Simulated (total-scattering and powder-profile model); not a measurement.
# FeP: G(r) from the crystal structure

FeP (space group Pnma, No. 62), a = 5.187 Å, b = 3.093 Å and c = 5.793 Å. The reduced pair distribution function G(r) below was computed from this structure for X-rays, with data up to Q = 27 Å⁻¹.

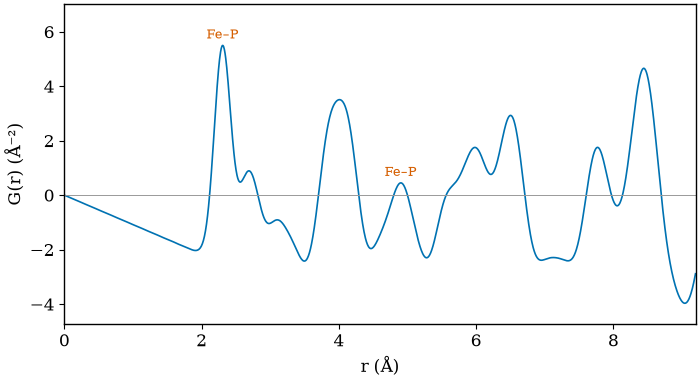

Fe–P pairs make the first peak, at 2.31 Å. In the structure Fe has six P neighbours at 2.26 to 2.35 Å. P–P pairs at 2.63 Å lie under the same peak or beside it. Next come Fe–Fe pairs at 2.66 to 2.79 Å. Below the first distance there are no pairs, so G(r) falls along −4πρ₀r, here with ρ₀ = 0.086 atoms/Å³. With X-rays a pair counts by the product of its electrons: Fe–Fe weighs 3.0 times as much as P–P.
